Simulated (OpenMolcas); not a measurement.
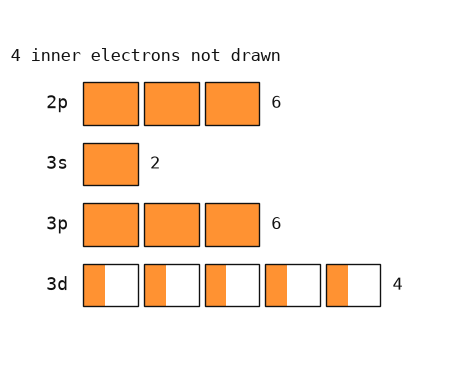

The outer shells of the leading configuration of the lowest level: a box for each of the 2l + 1 orbitals, shaded by the share of the shell that is filled, with the electron count at the right.

# Fe⁴⁺: multiconfigurational calculation (part 1 of 2)

- system: Fe⁴⁺, among 6 point charges of −1 e at 1.89 Å, tetragonal octahedron (D4h), axial distortion 1.18, whose field is part of the energies.
- method: state-averaged CASSCF, active space 4 electrons in the shell 3d, basis ANO-RCC-VTZP, DKH2 scalar Hamiltonian, spin-orbit coupling by RASSI with atomic mean-field integrals (OpenMolcas)

## Results in brief

- outcome: converged
- energy of the lowest spin-free term: −1273.88624 hartree
- energy of the lowest spin-orbit level: −1273.88742 hartree
- largest spread among components of a term: 0.0 cm⁻¹
- hardware: 1 thread of Arm Neoverse V2, 24 GiB of memory available, shared host
- wall time: 20 s

## Notes

Without dynamic correlation the splittings between terms come out too large, often by 20 to 50 %. To bear in mind: point charges lack covalency, field too small at true ligand charges; small active space favours high spin, ground spin may be wrong.

## Input
```
&GATEWAY
Coord
1

Fe 0.0 0.0 0.0
Basis=ANO-RCC-VTZP
Group=XYZ
NoMove
AngMom=0.0 0.0 0.0
AMFI
XField
3 Angstrom 0
1.890000 0.000000 0.000000 -1.000000
0.000000 1.890000 0.000000 -1.000000
0.000000 0.000000 2.230200 -1.000000
&SEWARD
&RASSCF
FileOrb=start.orb
Symmetry=1
Spin=5
nActEl=4 0 0
Inactive=3 6
Ras2=5 0
CIRoot=5 5 1
SDav=5
CIMx=300
Iter=120 100
PrWF=0.3
OrbListing=Nothing
MaxOrb=0
>>> COPY $Project.JobIph JOB001
&RASSCF
FileOrb=start.orb
Symmetry=1
Spin=3
nActEl=4 0 0
Inactive=3 6
Ras2=5 0
CIRoot=45 45 1
SDav=45
CIMx=300
Iter=120 100
PrWF=0.3
OrbListing=Nothing
MaxOrb=0
>>> COPY $Project.JobIph JOB002
&RASSCF
FileOrb=start.orb
Symmetry=1
Spin=1
nActEl=4 0 0
Inactive=3 6
Ras2=5 0
CIRoot=50 50 1
SDav=50
CIMx=300
Iter=120 100
PrWF=0.3
OrbListing=Nothing
MaxOrb=0
>>> COPY $Project.JobIph JOB003
&RASSI
NrOfJobIphs=3 5 45 50
1 2 3 4 5
1 2 3 4 5 6 7 8 9 10 11 12 13 14 15 16 17 18 19 20 21 22 23 24 25 26 27
28 29 30 31 32 33 34 35 36 37 38 39 40 41 42 43 44 45
1 2 3 4 5 6 7 8 9 10 11 12 13 14 15 16 17 18 19 20 21 22 23 24 25 26 27
28 29 30 31 32 33 34 35 36 37 38 39 40 41 42 43 44 45 46 47 48 49 50
IphNames
JOB001
JOB002
JOB003
EJob
SpinOrbit
DIPRint=1.0
SOCoupling=1000.0
Subsets=2
Property=9
'ANGMOM' 1 'ANGMOM' 2 'ANGMOM' 3 'MLTPL  1' 1 'MLTPL  1' 2 'MLTPL  1' 3
'AMFI' 1 'AMFI' 2 'AMFI' 3
SOProperty=3
'ANGMOM' 1 'ANGMOM' 2 'ANGMOM' 3
```

The file start.orb holds starting orbitals from an earlier step. A driver script formed the levels outside the program, from RASSI's spin-orbit matrix and the active-space energies, averaged over the components of each term or state.

Command:
```bash
OMP_NUM_THREADS=1 MOLCAS_MEM=1689 MOLCAS_PROJECT=a pymolcas a.inp > a.log  # once for each step of the input, in one work folder
```

## The program's output (extracts)
```
--- SEWARD ---
Basis set label: FE.ANO-RCC...6S5P3D2F1G.

      Electronic valence basis set:
      ------------------
      Associated Effective Charge  26.000000 au
      Associated Actual Charge     26.000000 au
      Nuclear Model: Point charge

      Shell  nPrim  nBasis  Cartesian Spherical Contaminant
         s      21       6        X
         p      15       5        X
         d      10       3                 X
         f       6       2                 X
         g       4       1                 X
                  Relativistic Douglas-Kroll-Hess integrals:
                    - DKH order of Hamiltonian: 2
                    - DKH order of Properties : 0
                  Atomic mean-field integrals
--- RASSCF ---
Wave function specifications:
      -----------------------------

      Number of closed shell electrons          18
      Number of electrons in active shells       4
      Max number of holes in RAS1 space          0
      Max nr of electrons in RAS3 space          0
      Number of inactive orbitals                9
      Number of active orbitals                  5
      Number of secondary orbitals              45
      Spin quantum number                      2.0
      State symmetry                             1
Orbital specifications:
      -----------------------

      Symmetry species                           1   2
                                                ag  au
      Frozen orbitals                            0   0
      Inactive orbitals                          3   6
      Active orbitals                            5   0
      RAS1 orbitals                              0   0
      RAS2 orbitals                              5   0
      RAS3 orbitals                              0   0
      Secondary orbitals                        22  23
      Deleted orbitals                           0   0
      Number of basis functions                 30  29
      Number of CSFs                             5
      Number of root(s) required                 5
      Iter CI   SX   CI       RASSCF       Energy    max ROT     max BLB   max BLB  Level Ln srch  Step   QN
          iter iter root      energy       change     param      element    value   shift minimum  type update
 Nr of preliminary CI iterations:   1
      Total energies have been shifted. Add                -1000.00 au
        1   1    9    0  -273.28623204    0.00E+00  -2.30E-01*   4  10 2 -6.53E-01*  0.00   0.00    SX    NO
        2   1    9    0  -273.84481270   -5.59E-01*  3.97E-02    6  12 2  2.68E-01*  0.00   0.00    SX    NO
        3   1    8    0  -273.87235920   -2.75E-02*  1.89E-02    4  10 2 -7.28E-02*  0.00   0.00    SX    NO
        4   1    8    0  -273.87678133   -4.42E-03* -8.91E-03    6  12 2  4.08E-02*  0.00   0.00    SX    NO
        5   1    8    0  -273.87768924   -9.08E-04* -3.32E-03    4  10 2 -1.85E-02*  0.00   0.67    QN   YES
        6   1    6    0  -273.87796680   -2.78E-04* -1.70E-04    7  20 1 -3.04E-04*  0.00   1.02    QN   YES
        7   1    5    0  -273.87796699   -1.98E-07*  3.75E-05    5  18 1  4.59E-05   0.00   0.86    QN   YES
        8   1    5    0  -273.87796700   -1.03E-08* -5.84E-06    6  12 2  9.84E-06   0.00   0.94    QN   YES
        9   1    3    0  -273.87796700   -1.15E-10  -2.99E-06    6  11 1  2.44E-06   0.00   0.85    QN   YES
      Convergence after  9 iterations
       10   1    3    0  -273.87796700   -6.37E-12  -2.99E-06    6  11 1 -8.32E-07   0.00   0.85    QN   YES
      Natural orbitals and occupation numbers for root  1
      sym 1:   1.000000   1.000000   1.000000   1.000000   0.000000
      Natural orbitals and occupation numbers for root  2
      sym 1:  -0.000000   1.000000   1.000000   1.000000   1.000000
      Natural orbitals and occupation numbers for root  3
      sym 1:   1.000000   1.000000  -0.000000   1.000000   1.000000
::    RASSCF root number  1 Total energy:  -1273.88623919
::    RASSCF root number  2 Total energy:  -1273.87984524
::    RASSCF root number  3 Total energy:  -1273.87596867
::    RASSCF root number  4 Total energy:  -1273.87389096
::    RASSCF root number  5 Total energy:  -1273.87389096
--- RASSCF ---
Wave function specifications:
      -----------------------------

      Number of closed shell electrons          18
      Number of electrons in active shells       4
      Max number of holes in RAS1 space          0
      Max nr of electrons in RAS3 space          0
      Number of inactive orbitals                9
      Number of active orbitals                  5
      Number of secondary orbitals              45
      Spin quantum number                      1.0
      State symmetry                             1
Orbital specifications:
      -----------------------

      Symmetry species                           1   2
                                                ag  au
      Frozen orbitals                            0   0
      Inactive orbitals                          3   6
      Active orbitals                            5   0
      RAS1 orbitals                              0   0
      RAS2 orbitals                              5   0
      RAS3 orbitals                              0   0
      Secondary orbitals                        22  23
      Deleted orbitals                           0   0
      Number of basis functions                 30  29
      Number of CSFs                            45
      Number of root(s) required                45
      Iter CI   SX   CI       RASSCF       Energy    max ROT     max BLB   max BLB  Level Ln srch  Step   QN
          iter iter root      energy       change     param      element    value   shift minimum  type update
 Nr of preliminary CI iterations:   1
      Total energies have been shifted. Add                -1000.00 au
        1   1    8    0  -273.69104265    0.00E+00  -1.25E-02    5  13 1 -1.73E-02*  0.00   0.00    SX    NO
        2   1    8    0  -273.69199352   -9.51E-04*  4.09E-03    5  11 2 -1.67E-02*  0.00   0.00    SX    NO
        3   1    7    0  -273.69211489   -1.21E-04*  2.16E-03    5  11 2  6.19E-03*  0.00   0.00    SX    NO
        4   1    7    0  -273.69214230   -2.74E-05*  1.01E-03    6  10 2 -3.34E-03*  0.00   0.00    SX    NO
        5   1    7    0  -273.69214895   -6.65E-06*  3.32E-04    6  10 2  1.62E-03*  0.00   0.67    QN   YES
        6   1    4    0  -273.69215109   -2.14E-06*  1.74E-06    5  13 1 -2.12E-06   0.00   1.00    QN   YES
        7   1    3    0  -273.69215109   -1.57E-11   2.69E-07    5  18 1  4.38E-07   0.00   0.89    QN   YES
      Convergence after  7 iterations
        8   1    3    0  -273.69215109   -1.59E-12   2.69E-07    4  12 2 -6.94E-08   0.00   0.89    QN   YES
      Natural orbitals and occupation numbers for root  1
      sym 1:   1.037685   1.221904   0.231090   0.944215   0.565106
      Natural orbitals and occupation numbers for root  2
      sym 1:   1.037685   0.944215   0.231090   1.221904   0.565106
      Natural orbitals and occupation numbers for root  3
      sym 1:   1.055995   0.916335   0.241311   0.916335   0.870025
::    RASSCF root number  1 Total energy:  -1273.76154064
::    RASSCF root number  2 Total energy:  -1273.76154064
::    RASSCF root number  3 Total energy:  -1273.76109702
::    RASSCF root number  4 Total energy:  -1273.76088956
::    RASSCF root number  5 Total energy:  -1273.75789709
::    RASSCF root number  6 Total energy:  -1273.75649616
::    RASSCF root number  7 Total energy:  -1273.75649616
::    RASSCF root number  8 Total energy:  -1273.75619903
::    RASSCF root number  9 Total energy:  -1273.75537984
::    RASSCF root number 10 Total energy:  -1273.75300340
::    RASSCF root number 11 Total energy:  -1273.75300340
::    RASSCF root number 12 Total energy:  -1273.74436201
::    RASSCF root number 13 Total energy:  -1273.74436201
::    RASSCF root number 14 Total energy:  -1273.74399704
::    RASSCF root number 15 Total energy:  -1273.74099162
::    RASSCF root number 16 Total energy:  -1273.73954326
::    RASSCF root number 17 Total energy:  -1273.73901729
::    RASSCF root number 18 Total energy:  -1273.73901729
::    RASSCF root number 19 Total energy:  -1273.73563928
::    RASSCF root number 20 Total energy:  -1273.73449849
::    RASSCF root number 21 Total energy:  -1273.73449849
::    RASSCF root number 22 Total energy:  -1273.72830426
::    RASSCF root number 23 Total energy:  -1273.72579627
::    RASSCF root number 24 Total energy:  -1273.72579627
::    RASSCF root number 25 Total energy:  -1273.72559571
::    RASSCF root number 26 Total energy:  -1273.72550819
::    RASSCF root number 27 Total energy:  -1273.72478512
::    RASSCF root number 28 Total energy:  -1273.72110592
::    RASSCF root number 29 Total energy:  -1273.72110592
::    RASSCF root number 30 Total energy:  -1273.72075098
--- RASSCF ---
Wave function specifications:
      -----------------------------

      Number of closed shell electrons          18
      Number of electrons in active shells       4
      Max number of holes in RAS1 space          0
      Max nr of electrons in RAS3 space          0
      Number of inactive orbitals                9
      Number of active orbitals                  5
      Number of secondary orbitals              45
      Spin quantum number                      0.0
      State symmetry                             1
Orbital specifications:
      -----------------------

      Symmetry species                           1   2
                                                ag  au
      Frozen orbitals                            0   0
      Inactive orbitals                          3   6
      Active orbitals                            5   0
      RAS1 orbitals                              0   0
      RAS2 orbitals                              5   0
      RAS3 orbitals                              0   0
      Secondary orbitals                        22  23
      Deleted orbitals                           0   0
      Number of basis functions                 30  29
      Number of CSFs                            50
      Number of root(s) required                50
      Iter CI   SX   CI       RASSCF       Energy    max ROT     max BLB   max BLB  Level Ln srch  Step   QN
          iter iter root      energy       change     param      element    value   shift minimum  type update
 Nr of preliminary CI iterations:   1
      Total energies have been shifted. Add                -1000.00 au
        1   1    7    0  -273.59979562    0.00E+00  -5.53E-03    7  15 1 -7.63E-03*  0.00   0.00    SX    NO
        2   1    7    0  -273.60003151   -2.36E-04*  1.75E-03    4  12 2 -8.35E-03*  0.00   0.00    SX    NO
        3   1    7    0  -273.60006145   -2.99E-05*  9.18E-04    4  12 2  3.11E-03*  0.00   0.00    SX    NO
        4   1    7    0  -273.60006831   -6.85E-06*  4.31E-04    4  12 2 -1.68E-03*  0.00   0.00    SX    NO
        5   1    6    0  -273.60006999   -1.68E-06* -1.42E-04    4  12 2  8.19E-04*  0.00   0.67    QN   YES
        6   1    4    0  -273.60007053   -5.48E-07* -6.41E-07    4  12 2 -1.16E-06   0.00   1.00    QN   YES
        7   1    2    0  -273.60007053   -2.73E-12   9.02E-08    4  12 2 -1.70E-07   0.00   0.91    QN   YES
      Convergence after  7 iterations
        8   1    2    0  -273.60007053   -1.14E-12   9.02E-08    7  15 1  5.15E-08   0.00   0.91    QN   YES
      Natural orbitals and occupation numbers for root  1
      sym 1:   0.202189   0.877651   1.169068   1.169068   0.582025
      Natural orbitals and occupation numbers for root  2
      sym 1:   1.047297   0.068435   1.218133   0.952048   0.714087
      Natural orbitals and occupation numbers for root  3
      sym 1:   0.068435   1.047297   0.952048   1.218133   0.714087
::    RASSCF root number  1 Total energy:  -1273.70314634
::    RASSCF root number  2 Total energy:  -1273.70283161
::    RASSCF root number  3 Total energy:  -1273.70283161
::    RASSCF root number  4 Total energy:  -1273.70239550
::    RASSCF root number  5 Total energy:  -1273.69650993
::    RASSCF root number  6 Total energy:  -1273.69603639
::    RASSCF root number  7 Total energy:  -1273.69603639
::    RASSCF root number  8 Total energy:  -1273.69520562
::    RASSCF root number  9 Total energy:  -1273.69516614
::    RASSCF root number 10 Total energy:  -1273.69482800
::    RASSCF root number 11 Total energy:  -1273.69469876
::    RASSCF root number 12 Total energy:  -1273.69322195
::    RASSCF root number 13 Total energy:  -1273.69322195
::    RASSCF root number 14 Total energy:  -1273.68950413
::    RASSCF root number 15 Total energy:  -1273.68950413
::    RASSCF root number 16 Total energy:  -1273.68919602
::    RASSCF root number 17 Total energy:  -1273.68716708
::    RASSCF root number 18 Total energy:  -1273.68410400
::    RASSCF root number 19 Total energy:  -1273.68313805
::    RASSCF root number 20 Total energy:  -1273.68101603
::    RASSCF root number 21 Total energy:  -1273.68101603
::    RASSCF root number 22 Total energy:  -1273.67954557
::    RASSCF root number 23 Total energy:  -1273.65477051
::    RASSCF root number 24 Total energy:  -1273.64403387
::    RASSCF root number 25 Total energy:  -1273.64099003
::    RASSCF root number 26 Total energy:  -1273.63837937
::    RASSCF root number 27 Total energy:  -1273.63837937
::    RASSCF root number 28 Total energy:  -1273.63418640
::    RASSCF root number 29 Total energy:  -1273.60655214
::    RASSCF root number 30 Total energy:  -1273.60527319
```

(Continued in part 2.)
